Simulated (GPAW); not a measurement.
AlAs (F-43m): refractive index against wavelength

The refractive index of AlAs (F-43m) below the direct gap (1.87 eV on the mesh) is read from one computed spectrum, n = √(Re ε).

Cell: a, b, c = 4.003, 4.003, 4.003 Å (primitive vectors), 2 atoms.

Method: GPAW 26.7.0, LDA, RPA, k-mesh 11×11×11, local fields up to 50 eV, Lorentzian half width 0.15 eV.

Launch of the response step: `OMP_NUM_THREADS=1 python df.py`. The run took 51 s, its band step included, on 1 thread of Arm Neoverse V1 (shared host).

| wavelength (nm) | photon energy E (eV) | n |
| --- | --- | --- |
| 3000 | 0.413 | 3.0528 |
| 2000 | 0.620 | 3.0711 |
| 1550 | 0.800 | ? |
| 1310 | 0.946 | 3.1179 |
| 1064 | 1.165 | 3.1641 |

In the single-oscillator model n² − 1 = E₀E_d/(E₀² − E²), so 1/(n² − 1) = E₀/E_d − E²/(E₀E_d) is linear in E².

Working, on the rows shown:

| x = E² (eV²) | y = 1/(n² − 1) |
| --- | --- |
| 0.170801 | 0.120198 |
| 0.384302 | 0.118601 |
| 0.895757 | 0.114662 |
| 1.35784 | 0.110969 |

Means: x̄ = 0.70218, ȳ = 0.11611. Σ(x − x̄)(y − ȳ) = -0.006615, Σ(x − x̄)² = 0.8508. Slope = -0.006615 / 0.8508 = -0.007776; intercept = ȳ − slope · x̄ = 0.12157. Turned back into n, the line misses the rows shown by at most 0.00073.

Q: Fill in the last column of the withheld row.

A: At x = 0.63984 the line gives y = 0.11659, that is 3.0947. The run gave 3.0940, so the interpolation is off by 0.00066, 0.6 % of the range in the table.

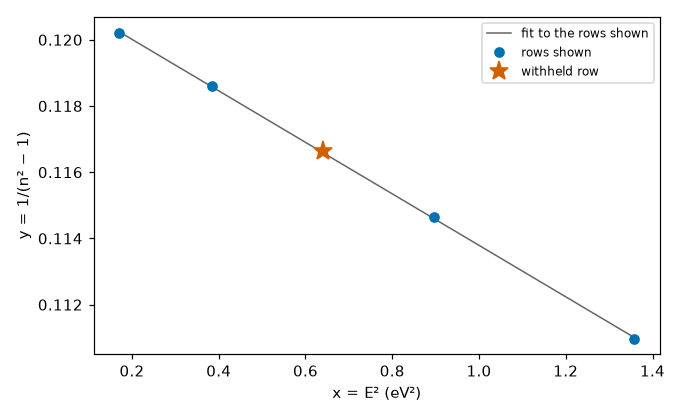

Refitted with all rows, the slope is -0.007779 and the intercept 0.12158. These give E₀ = √(intercept/−slope) = 3.95 eV and E_d = E₀/intercept = 32.5 eV; E₀ is 2.1 times the direct gap. The electronic limit at long wavelengths, without lattice vibrations, is n = √(1 + 1/intercept) = 3.037. Excitons are left out; LDA gaps are as a rule too small. The values come from a sum over the points of one k-mesh and carry its error, which grows as the direct gap shrinks. Spin-orbit coupling is left out.
